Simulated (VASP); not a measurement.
# AgBr: electron bands under strain

AgBr, cubic, space group F4̄3m (No. 216), a = 6.240 Å. An LDA calculation by VASP (8 × 8 × 8 k-points). Changes of the cell edges count from the unstrained cell. Each panel has its zero at its own valence-band top.

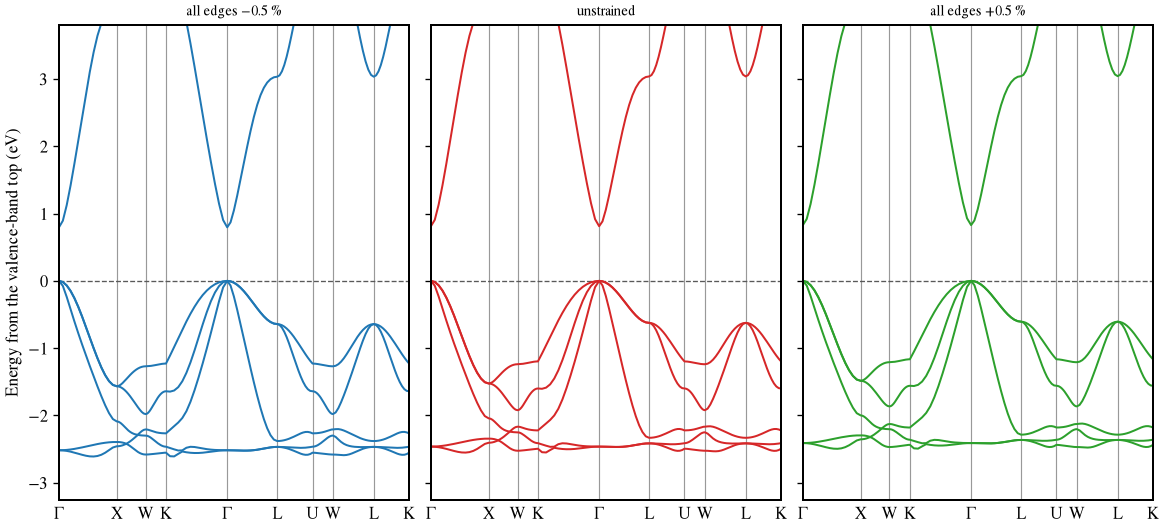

```
            cell  gap on the path (eV)  smallest vertical gap (eV)  valence top  conduction bottom
all edges −0.5 %                  0.80                        0.80            Γ                  Γ
      unstrained                  0.81                        0.81            Γ                  Γ
all edges +0.5 %                  0.83                        0.83            Γ                  Γ
```

The gap on this path is largest at all edges +0.5 %, 0.83 eV, and smallest at all edges −0.5 %, 0.80 eV. LDA as a rule gives too small a gap, so the measured one is probably larger. The run leaves out spin–orbit coupling, which splits some of these bands by up to a few tenths of an eV. AgBr normally takes another structure (Fm3̄m).

What the underlying runs cost (VASP, SCF and bands, LDA, AgBr, 2 atoms, k-mesh 8×8×8, cutoff 400 eV): 3 runs, 57 to 82 s each, on 4 MPI ranks of AMD EPYC 7R43 (Zen 3), shared host.
